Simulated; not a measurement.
# WO₃ (quintet): relaxing a cheap start

Where does this start of WO₃ (quintet) end when it is relaxed?

Method: UKS PBE0/def2-TZVP; program: unnamed code, Gaussian basis.

### 1 The starting structure

4 atoms, charge 0, spin multiplicity 5.

Atoms are counted from 1 here; the program's logs count them from 0.

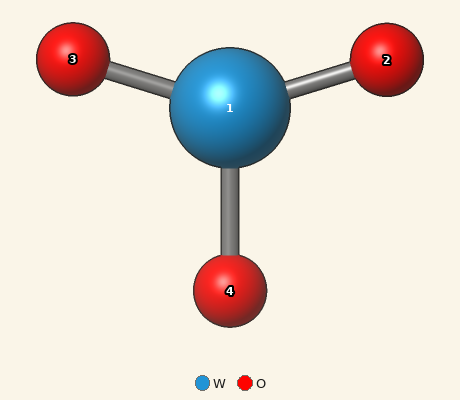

The starting geometry (tungsten blue, oxygen red); atoms are numbered from 1 in the order of the file.

The start was built by rule and, where that kept it together, relaxed with GFN2-xTB. Sticks and bond lists go by distance. No spin-orbit coupling is included. Elements past krypton take def2 core potentials.

### 2 Relaxation

in.yaml reads:

```yaml
crystal:
  periodic: [false, false, false]
  atoms:
    - {symbol: W, position_ang: [0.030789, 0.054433, -0.002032]}
    - {symbol: O, position_ang: [1.720370, -0.314288, -0.016597]}
    - {symbol: O, position_ang: [-1.155762, 1.312496, -0.017102]}
    - {symbol: O, position_ang: [-0.918383, -1.623671, 0.057046]}
basis:
  gaussian: {orbitals: def2-TZVP}
magnetization: {spin_polarized: true, initial_magnetization: 4}
hamiltonian: {xc: pbe0}
relax: {f_tol: 0.004, max_steps: 80}
```

The run is started by

```sh
$ dft run in.yaml --threads 1 --pin off --events-out ev --progress --plain --max-ram 2176MiB
```

Log:

```text
Functional definition: PBE0
  name "PBE0"
  cite "Adamo & Barone, J. Chem. Phys. 110, 6158 (1999) doi:10.1063/1.478522"
  cite "Perdew, Burke & Ernzerhof, Phys. Rev. Lett. 77, 3865 (1996) doi:10.1103/PhysRevLett.77.3865"
  parent pbe
  parameter a = 0.25
  parameter kappa = 0.804
  parameter beta = 0.06672455060314922
  exchange = (1 - a)*pbe_x(kappa = kappa, mu = beta*pi^2/3) + a*exact_x
  correlation = pbe_c(beta = beta)
853 factors; their error is unknown
mean field evaluation 1: about -7944.2454 eV, gradient 6.2e1 eV
mean field evaluation 2: about -7729.3974 eV, gradient 2.1e2 eV
mean field evaluation 4: about -7936.2342 eV, gradient 6.8e1 eV
mean field evaluation 8: about -7958.1511 eV, gradient 7.2e0 eV
mean field evaluation 16: about -7958.8641 eV, gradient 1.8e0 eV
mean field evaluation 32: about -7957.5649 eV, gradient 1.3e1 eV
mean field evaluation 64: about -7959.2812 eV, gradient 1.1e0 eV
mean field -7959.45206216 eV, -292.5044681741 hartree, gradient 3.0e-6 eV, S^2 6.018038; 5 other end points of the search recorded, 0 dependent functions left out
the calculation of the forces begins
reference -7959.45209376 eV, -292.5044693354 hartree; 21, 17 occupied and 112, 116 virtual orbitals, 853 factors
relax step   1: F+E_penalty+E_count = -7959.45206216 eV  Δ(F+E_penalty+E_count) = +0.000e0 eV  max|allowed force component| = 1.638e0 eV/Å  Δτ_max = 0.0000 Å  (281 SCF iters, accepted)
these checks for a lower state are left out or cut short: starts, cluster_reference, orbital_swaps, neighbouring_geometries, increment
853 factors; their error is unknown
mean field -7959.50894409 eV, -292.5065585463 hartree, gradient 3.4e-6 eV, S^2 6.019540; 0 other end points of the search recorded, 0 dependent functions left out
the calculation of the forces begins
reference -7959.50897500 eV, -292.5065596823 hartree; 21, 17 occupied and 112, 116 virtual orbitals, 853 factors
relax step   2: F+E_penalty+E_count = -7959.50894409 eV  Δ(F+E_penalty+E_count) = -5.688e-2 eV  max|allowed force component| = 2.013e-1 eV/Å  Δτ_max = 0.0290 Å  (65 SCF iters, accepted)
these checks for a lower state are left out or cut short: starts, cluster_reference, orbital_swaps, neighbouring_geometries, increment
853 factors; their error is unknown
mean field -7959.51099686 eV, -292.5066339841 hartree, gradient 2.8e-6 eV, S^2 6.019985; 0 other end points of the search recorded, 0 dependent functions left out
the calculation of the forces begins
reference -7959.51102774 eV, -292.5066351192 hartree; 21, 17 occupied and 112, 116 virtual orbitals, 853 factors
relax step   3: F+E_penalty+E_count = -7959.51099686 eV  Δ(F+E_penalty+E_count) = -2.053e-3 eV  max|allowed force component| = 4.283e-2 eV/Å  Δτ_max = 0.0086 Å  (72 SCF iters, accepted)
these checks for a lower state are left out or cut short: starts, cluster_reference, orbital_swaps, neighbouring_geometries, increment
853 factors; their error is unknown
mean field evaluation 96: about -7959.5118 eV, gradient 1.2e-1 eV
mean field -7959.51201082 eV, -292.5066712465 hartree, gradient 2.4e-6 eV, S^2 6.020419; 0 other end points of the search recorded, 0 dependent functions left out
the calculation of the forces begins
reference -7959.51204170 eV, -292.5066723813 hartree; 21, 17 occupied and 112, 116 virtual orbitals, 853 factors
relax step   4: F+E_penalty+E_count = -7959.51201082 eV  Δ(F+E_penalty+E_count) = -1.014e-3 eV  max|allowed force component| = 4.162e-2 eV/Å  Δτ_max = 0.0123 Å  (72 SCF iters, accepted)
these checks for a lower state are left out or cut short: starts, cluster_reference, orbital_swaps, neighbouring_geometries, increment
853 factors; their error is unknown
mean field -7959.51211120 eV, -292.5066749356 hartree, gradient 4.4e-6 eV, S^2 6.020479; 0 other end points of the search recorded, 0 dependent functions left out
the calculation of the forces begins
reference -7959.51214209 eV, -292.5066760707 hartree; 21, 17 occupied and 112, 116 virtual orbitals, 853 factors
relax step   5: F+E_penalty+E_count = -7959.51211120 eV  Δ(F+E_penalty+E_count) = -1.004e-4 eV  max|allowed force component| = 9.424e-3 eV/Å  Δτ_max = 0.0037 Å  (73 SCF iters, accepted)
these checks for a lower state are left out or cut short: starts, cluster_reference, orbital_swaps, neighbouring_geometries, increment
853 factors; their error is unknown
mean field evaluation 128: about -7959.5121 eV, gradient 2.3e-5 eV
mean field -7959.51211548 eV, -292.5066750930 hartree, gradient 4.5e-6 eV, S^2 6.020470; 0 other end points of the search recorded, 0 dependent functions left out
the calculation of the forces begins
reference -7959.51214637 eV, -292.5066762281 hartree; 21, 17 occupied and 112, 116 virtual orbitals, 853 factors
relax step   6: F+E_penalty+E_count = -7959.51211548 eV  Δ(F+E_penalty+E_count) = -4.282e-6 eV  max|allowed force component| = 2.029e-4 eV/Å  Δτ_max = 0.0010 Å  (70 SCF iters, accepted)
853 factors; their error is unknown
mean field evaluation 160: about -7958.9036 eV, gradient 2.0e0 eV
mean field evaluation 192: about -7959.4882 eV, gradient 1.7e0 eV
mean field -7959.51211548 eV, -292.5066750930 hartree, gradient 4.5e-6 eV, S^2 6.020470; 6 other end points of the search recorded, 0 dependent functions left out
the calculation of the forces begins
reference -7959.51214637 eV, -292.5066762281 hartree; 21, 17 occupied and 112, 116 virtual orbitals, 853 factors
Total energy: -7959.51214637 eV, -292.5066762281 hartree
Atom 0 at     0.019123     0.033808    -0.000920 Å, force     0.000007     0.000012     0.000203 eV/Å
Atom 1 at     1.750693    -0.292184    -0.017799 Å, force     0.000103    -0.000046    -0.000079 eV/Å
Atom 2 at    -1.152441     1.349873    -0.018309 Å, force    -0.000093     0.000065    -0.000079 eV/Å
Atom 3 at    -0.940361    -1.662528     0.058343 Å, force    -0.000017    -0.000030    -0.000045 eV/Å
Dipole moment:     0.124286     0.219733    -0.007727 e Å
```

Run time: 3 min. Hardware: 1 thread of Arm Neoverse V1, shared host; peak memory 0.4 GiB.

Along the way:

| step | energy from step 1 (eV) | largest force component (eV/Å) |
| --- | --- | --- |
| 1 | 0.0000 | 1.6380 |
| 2 | -0.0569 | 0.2013 |
| 3 | -0.0589 | 0.0428 |
| 4 | -0.0599 | 0.0416 |
| 5 | -0.0600 | 0.0094 |
| 6 | -0.0601 | 0.0002 |

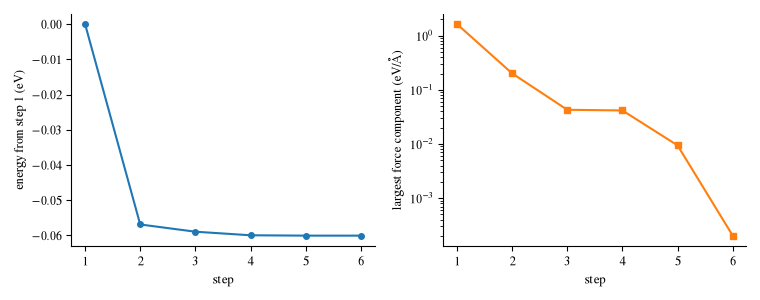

Energy and largest force along the relaxation.

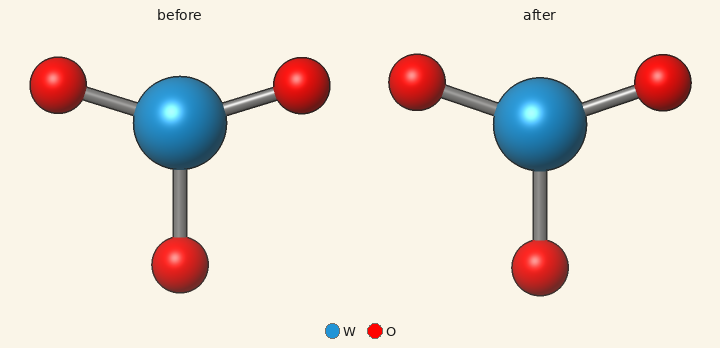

The geometry before (left) and after (right).

Close pairs (by a distance rule), those that changed most:

| bond | before (Å) | after (Å) | change (Å) |
| --- | --- | --- | --- |
| W1–O3 | 1.729 | 1.762 | +0.033 |
| W1–O2 | 1.729 | 1.762 | +0.033 |
| W1–O4 | 1.929 | 1.950 | +0.021 |

Mulliken charges at the end point, from the report:

```csv
atom,value (e)
W1,1.14
O2,-0.40
O3,-0.40
O4,-0.34
```

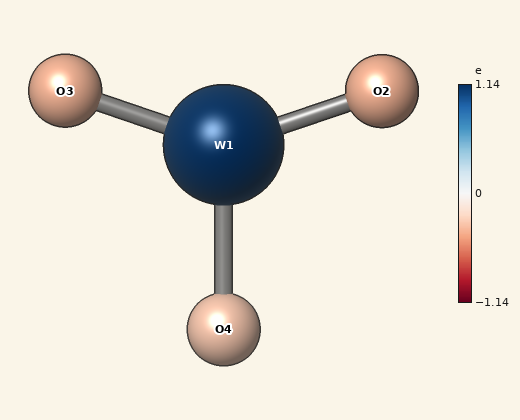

Mulliken charges at the end point, from the report, as colours on the atoms.

At the end: Bond lengths: W1–O2 1.762 Å, W1–O3 1.762 Å, W1–O4 1.950 Å. Angles: O2–W1–O3 142.3°, O2–W1–O4 108.8°, O3–W1–O4 108.8°.

### 3 Outcome

| quantity | value |
| --- | --- |
| steps | 6 |
| energy gained | 0.060 eV |
| shift from the start (rms) | 0.037 Å |
| total energy | -7959.5121 eV |
| dipole moment | 1.21 D |
| ⟨S²⟩ | 6.020 |

**Reading.** The bonds of the start are those of the end. W1–O3 went from 1.729 to 1.762 Å. No vibrations were run, so this is a stationary point, not a proven minimum, and this spin need not be the ground state's.
